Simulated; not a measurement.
**C₆H₁₈FN₃Sn: single points with varied inputs**

How do the results and run time of C₆H₁₈FN₃Sn respond when the settings are drawn wide?

Computed with an electronic-structure code, Gaussian basis. Level: the settings change from run to run.

1 further run of the same task is left out (for a known fault of the program).

**1. The relaxed structure**

An earlier PBE0-D4 in a triple-zeta def2 set relaxation fixed the geometry. Sn takes a core potential in def2 sets; no spin-orbit term is included.

SMILES `C[N](C)[Sn]([F])([N](C)C)[N](C)C`, 29 atoms, charge 0, spin multiplicity 1.

Atoms are counted from 1 here; the program's logs count them from 0.

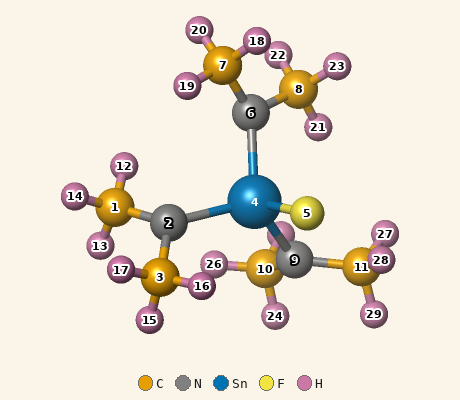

The structure; carbon amber, nitrogen grey, tin blue, fluorine yellow, hydrogen pink; atoms are numbered from 1 in the order of the file.

**2. wB97X/def2-mTZVP**

This run has the search for lower states set to light.

Input file in.yaml:

```yaml
crystal:
  periodic: [false, false, false]
  atoms:
    - {symbol: C, position_ang: [-1.960787, 1.057239, 1.553687]}
    - {symbol: N, position_ang: [-0.638680, 0.561010, 1.846188]}
    - {symbol: C, position_ang: [-0.527846, -0.073434, 3.137803]}
    - {symbol: Sn, position_ang: [0.548373, -0.038567, 0.359576]}
    - {symbol: F, position_ang: [2.285152, -0.208761, 1.185686]}
    - {symbol: N, position_ang: [0.474765, 1.395811, -1.030040]}
    - {symbol: C, position_ang: [0.638452, 2.780235, -0.658033]}
    - {symbol: C, position_ang: [0.883817, 1.105099, -2.381571]}
    - {symbol: N, position_ang: [0.272235, -1.877568, -0.384308]}
    - {symbol: C, position_ang: [-0.992636, -2.200336, -0.994869]}
    - {symbol: C, position_ang: [1.386710, -2.615682, -0.926210]}
    - {symbol: H, position_ang: [-1.991364, 1.517515, 0.562915]}
    - {symbol: H, position_ang: [-2.734517, 0.272953, 1.587981]}
    - {symbol: H, position_ang: [-2.247469, 1.825738, 2.284473]}
    - {symbol: H, position_ang: [-1.196303, -0.941501, 3.250379]}
    - {symbol: H, position_ang: [0.496557, -0.406540, 3.316364]}
    - {symbol: H, position_ang: [-0.783710, 0.642475, 3.930251]}
    - {symbol: H, position_ang: [1.679468, 3.125666, -0.748901]}
    - {symbol: H, position_ang: [0.321197, 2.941933, 0.374799]}
    - {symbol: H, position_ang: [0.021383, 3.423020, -1.300915]}
    - {symbol: H, position_ang: [0.740612, 0.045665, -2.609428]}
    - {symbol: H, position_ang: [0.278240, 1.679458, -3.095911]}
    - {symbol: H, position_ang: [1.939471, 1.351698, -2.573604]}
    - {symbol: H, position_ang: [-1.213185, -3.268788, -0.866735]}
    - {symbol: H, position_ang: [-1.025289, -1.988730, -2.076390]}
    - {symbol: H, position_ang: [-1.808101, -1.644385, -0.523184]}
    - {symbol: H, position_ang: [1.526640, -2.458300, -2.008437]}
    - {symbol: H, position_ang: [2.312529, -2.338143, -0.418904]}
    - {symbol: H, position_ang: [1.234687, -3.692582, -0.772164]}
basis:
  gaussian: {orbitals: def2-mTZVP}
hamiltonian: {xc: {name: wB97X}}
scf: {lower_state_search: light}
```

On the command line:

```console
dft run in.yaml --threads 11 --pin off --events-out ev --progress --plain --max-ram 166912MiB --backend cuda --devices 0, --max-vram 75GiB
```

Log:

```text
Functional definition: wB97X
  name "wB97X"
  cite "Chai & Head-Gordon, J. Chem. Phys. 128, 084106 (2008) doi:10.1063/1.2834918"
  cite "Becke, J. Chem. Phys. 107, 8554 (1997) doi:10.1063/1.475007"
  parameter omega = 0.3/bohr
  parameter cx = 0.157706
  parameter cx1 = 0.726479
  parameter cx2 = 1.04760
  parameter cx3 = -5.70635
  parameter cx4 = 13.2794
  parameter css1 = -4.33879
  parameter css2 = 18.2308
  parameter css3 = -31.7430
  parameter css4 = 17.2901
  parameter cos1 = 2.37031
  parameter cos2 = -11.3995
  parameter cos3 = 6.58405
  parameter cos4 = -3.78132
  # The coefficients of nought are those of the uniform gas.
  exchange = spin_sum(e_x_unif_sr(omega)*poly(b97_u_x, 1 - cx, cx1, cx2, cx3, cx4)) + cx*exact_x_sr(omega)
      + exact_x_lr(omega)
  correlation = spin_sum(e_c_pw_same_spin*poly(b97_u_same, 1, css1, css2, css3, css4))
      + integral(e_c_pw_opposite_spin*poly(b97_u_opposite, 1, cos1, cos2, cos3, cos4))
2844 factors; their error is unknown
761 factors; integrals over basis functions are off by at most 5.2e-6 eV
mean field evaluation 1: about -19522.4679 eV, gradient 8.3e1 eV
mean field evaluation 2: about -19524.6922 eV, gradient 8.1e1 eV
mean field evaluation 4: about -19536.4011 eV, gradient 3.1e0 eV
mean field evaluation 8: about -19536.4003 eV, gradient 7.0e-2 eV
mean field evaluation 16: about -19536.3056 eV, gradient 2.9e-4 eV
mean field -19536.30562857 eV, -717.9459896664 hartree, gradient 2.7e-5 eV, S^2 0.000000; 0 other end points of the search recorded, 0 dependent functions left out
reference -19536.30557255 eV, -717.9459876075 hartree; 53, 53 occupied and 227, 227 virtual orbitals, 2844 factors
Total energy: -19536.30557255 eV, -717.9459876075 hartree
```

Run time: 2.1 s. Hardware: 1 × H100 with 11 threads of AMD EPYC 7R13, shared host; peak host memory 1 GiB.

**3. wB97X/def2-mTZVPP**

Options: atoms shaken by 0.08 Å, high accuracy.

Input file in.yaml:

```yaml
crystal:
  periodic: [false, false, false]
  atoms:
    - {symbol: C, position_ang: [-1.890529, 0.947453, 1.576555]}
    - {symbol: N, position_ang: [-0.744218, 0.596102, 1.892303]}
    - {symbol: C, position_ang: [-0.582875, -0.087893, 3.194843]}
    - {symbol: Sn, position_ang: [0.557050, -0.060740, 0.331759]}
    - {symbol: F, position_ang: [2.142126, -0.193785, 1.270053]}
    - {symbol: N, position_ang: [0.504546, 1.390226, -1.017216]}
    - {symbol: C, position_ang: [0.542797, 2.694504, -0.582825]}
    - {symbol: C, position_ang: [0.923227, 1.166645, -2.375109]}
    - {symbol: N, position_ang: [0.254153, -2.102441, -0.487968]}
    - {symbol: C, position_ang: [-0.900158, -2.176474, -0.960276]}
    - {symbol: C, position_ang: [1.461373, -2.555724, -0.875609]}
    - {symbol: H, position_ang: [-2.044077, 1.456587, 0.726319]}
    - {symbol: H, position_ang: [-2.673534, 0.144325, 1.641190]}
    - {symbol: H, position_ang: [-2.280404, 1.817838, 2.189645]}
    - {symbol: H, position_ang: [-1.166650, -1.051496, 3.380829]}
    - {symbol: H, position_ang: [0.411400, -0.355429, 3.346912]}
    - {symbol: H, position_ang: [-0.706147, 0.522085, 3.950173]}
    - {symbol: H, position_ang: [1.699628, 3.274801, -0.903351]}
    - {symbol: H, position_ang: [0.414506, 2.981260, 0.359983]}
    - {symbol: H, position_ang: [-0.068714, 3.311788, -1.279268]}
    - {symbol: H, position_ang: [0.807583, -0.004625, -2.779891]}
    - {symbol: H, position_ang: [0.223831, 1.748258, -3.144610]}
    - {symbol: H, position_ang: [1.901919, 1.351025, -2.596360]}
    - {symbol: H, position_ang: [-1.169992, -3.375507, -0.915941]}
    - {symbol: H, position_ang: [-1.208648, -1.880235, -2.107948]}
    - {symbol: H, position_ang: [-1.703055, -1.593129, -0.518028]}
    - {symbol: H, position_ang: [1.552668, -2.513961, -2.203341]}
    - {symbol: H, position_ang: [2.333732, -2.403200, -0.462333]}
    - {symbol: H, position_ang: [1.268658, -3.709242, -0.751808]}
basis:
  gaussian: {orbitals: def2-mTZVPP}
hamiltonian: {xc: {name: wB97X}}
accuracy: high
output: {forces: true}
```

Same command.

Log, shortened:

```text
Functional definition: wB97X
  name "wB97X"
  cite "Chai & Head-Gordon, J. Chem. Phys. 128, 084106 (2008) doi:10.1063/1.2834918"
  cite "Becke, J. Chem. Phys. 107, 8554 (1997) doi:10.1063/1.475007"
[...]
  # The coefficients of nought are those of the uniform gas.
[...]
      + exact_x_lr(omega)
[...]
      + integral(e_c_pw_opposite_spin*poly(b97_u_opposite, 1, cos1, cos2, cos3, cos4))
7626 factors; integrals over basis functions are off by at most 1.6e-7 eV
930 factors; integrals over basis functions are off by at most 2.4e-9 eV
[...]
mean field -19529.80782777 eV, -717.7071998915 hartree, gradient 4.9e-8 eV, S^2 0.000000; 0 other end points of the search recorded, 0 dependent functions left out
[...]
reference -19529.80782253 eV, -717.7071996988 hartree; 53, 53 occupied and 283, 283 virtual orbitals, 7626 factors
Total energy: -19529.80782253 eV, -717.7071996988 hartree
[...]
Atom 19 at    -0.068714     3.311788    -1.279268 Å, force    -0.233032    -0.089743     0.679072 eV/Å
Atom 20 at     0.807583    -0.004625    -2.779891 Å, force    -0.033607     2.837606     1.567635 eV/Å
Atom 21 at     0.223831     1.748258    -3.144610 Å, force     1.457681    -0.889158     1.613770 eV/Å
Atom 22 at     1.901919     1.351025    -2.596360 Å, force     2.968790     1.147163    -0.298222 eV/Å
Atom 23 at    -1.169992    -3.375507    -0.915941 Å, force    -0.345735     2.331377    -0.331004 eV/Å
Atom 24 at    -1.208648    -1.880235    -2.107948 Å, force     1.487191    -0.612411     1.506217 eV/Å
Atom 25 at    -1.703055    -1.593129    -0.518028 Å, force    -0.014380    -0.250256     1.029906 eV/Å
Atom 26 at     1.552668    -2.513961    -2.203341 Å, force     0.255845     0.210828     3.471520 eV/Å
Atom 27 at     2.333732    -2.403200    -0.462333 Å, force     4.200244     1.883208     2.710237 eV/Å
Atom 28 at     1.268658    -3.709242    -0.751808 Å, force     1.108841     1.148535    -0.501796 eV/Å
Dipole moment:    -0.135795     0.117082    -0.187530 e Å
```

Run time: 9 s. Hardware: 1 × H100 with 11 threads of AMD EPYC 7R13, shared host; peak host memory 2.2 GiB.

Largest force 13.015 eV/Å, dipole 1.25 D.

**4. B97/def2-SVPD**

Options: multiplicity 3, the search for lower states set to light.

Input file in.yaml:

```yaml
crystal:
  periodic: [false, false, false]
  atoms:
    - {symbol: C, position_ang: [-1.960787, 1.057239, 1.553687]}
    - {symbol: N, position_ang: [-0.638680, 0.561010, 1.846188]}
    - {symbol: C, position_ang: [-0.527846, -0.073434, 3.137803]}
    - {symbol: Sn, position_ang: [0.548373, -0.038567, 0.359576]}
    - {symbol: F, position_ang: [2.285152, -0.208761, 1.185686]}
    - {symbol: N, position_ang: [0.474765, 1.395811, -1.030040]}
    - {symbol: C, position_ang: [0.638452, 2.780235, -0.658033]}
    - {symbol: C, position_ang: [0.883817, 1.105099, -2.381571]}
    - {symbol: N, position_ang: [0.272235, -1.877568, -0.384308]}
    - {symbol: C, position_ang: [-0.992636, -2.200336, -0.994869]}
    - {symbol: C, position_ang: [1.386710, -2.615682, -0.926210]}
    - {symbol: H, position_ang: [-1.991364, 1.517515, 0.562915]}
    - {symbol: H, position_ang: [-2.734517, 0.272953, 1.587981]}
    - {symbol: H, position_ang: [-2.247469, 1.825738, 2.284473]}
    - {symbol: H, position_ang: [-1.196303, -0.941501, 3.250379]}
    - {symbol: H, position_ang: [0.496557, -0.406540, 3.316364]}
    - {symbol: H, position_ang: [-0.783710, 0.642475, 3.930251]}
    - {symbol: H, position_ang: [1.679468, 3.125666, -0.748901]}
    - {symbol: H, position_ang: [0.321197, 2.941933, 0.374799]}
    - {symbol: H, position_ang: [0.021383, 3.423020, -1.300915]}
    - {symbol: H, position_ang: [0.740612, 0.045665, -2.609428]}
    - {symbol: H, position_ang: [0.278240, 1.679458, -3.095911]}
    - {symbol: H, position_ang: [1.939471, 1.351698, -2.573604]}
    - {symbol: H, position_ang: [-1.213185, -3.268788, -0.866735]}
    - {symbol: H, position_ang: [-1.025289, -1.988730, -2.076390]}
    - {symbol: H, position_ang: [-1.808101, -1.644385, -0.523184]}
    - {symbol: H, position_ang: [1.526640, -2.458300, -2.008437]}
    - {symbol: H, position_ang: [2.312529, -2.338143, -0.418904]}
    - {symbol: H, position_ang: [1.234687, -3.692582, -0.772164]}
basis:
  gaussian: {orbitals: def2-SVPD}
magnetization: {spin_polarized: true, initial_magnetization: 2}
hamiltonian: {xc: {name: B97}}
scf: {lower_state_search: light}
output: {forces: true}
```

Launched as before.

Log, shortened:

```text
Functional definition: B97
  name "B97"
  cite "Becke, J. Chem. Phys. 107, 8554 (1997) doi:10.1063/1.475007"
[...]
      + integral(e_c_pw_opposite_spin*poly(b97_u_opposite, cos0, cos1, cos2))
3278 factors; their error is unknown
[...]
mean field -19516.81894272 eV, -717.2298671698 hartree, gradient 2.5e-5 eV, S^2 2.011017; 6 other end points of the search recorded, 0 dependent functions left out
[...]
reference -19516.81900423 eV, -717.2298694305 hartree; 54, 52 occupied and 325, 327 virtual orbitals, 3278 factors
Total energy: -19516.81900423 eV, -717.2298694305 hartree
Atom 0 at    -1.960787     1.057239     1.553687 Å, force     0.140180     0.343639     0.244256 eV/Å
Atom 1 at    -0.638680     0.561010     1.846188 Å, force    -1.967329     0.468111     2.044591 eV/Å
Atom 2 at    -0.527846    -0.073434     3.137803 Å, force     0.127775     0.378039     0.079024 eV/Å
[...]
Atom 19 at     0.021383     3.423020    -1.300915 Å, force    -0.099525     0.182164    -0.222416 eV/Å
Atom 20 at     0.740612     0.045665    -2.609428 Å, force    -0.015019    -0.323620    -0.003461 eV/Å
Atom 21 at     0.278240     1.679458    -3.095911 Å, force    -0.101222     0.196755    -0.199000 eV/Å
Atom 22 at     1.939471     1.351698    -2.573604 Å, force     0.247671     0.072376    -0.025881 eV/Å
Atom 23 at    -1.213185    -3.268788    -0.866735 Å, force    -0.057187    -0.280034    -0.044908 eV/Å
Atom 24 at    -1.025289    -1.988730    -2.076390 Å, force     0.032443     0.027200    -0.280518 eV/Å
Atom 25 at    -1.808101    -1.644385    -0.523184 Å, force    -0.191595     0.280251     0.157116 eV/Å
Atom 26 at     1.526640    -2.458300    -2.008437 Å, force    -0.013044     0.006341    -0.273964 eV/Å
Atom 27 at     2.312529    -2.338143    -0.418904 Å, force     0.251792     0.184113     0.165455 eV/Å
Atom 28 at     1.234687    -3.692582    -0.772164 Å, force    -0.041785    -0.294151    -0.030463 eV/Å
Dipole moment:    -0.684467     0.063644    -0.485467 e Å
```

Run time: 9 s. Hardware: 1 × H100 with 11 threads of AMD EPYC 7R13, shared host; peak host memory 1.6 GiB.

Largest force 3.761 eV/Å, dipole 4.04 D, ⟨S²⟩ 2.011.

[end of part 1 of 2]
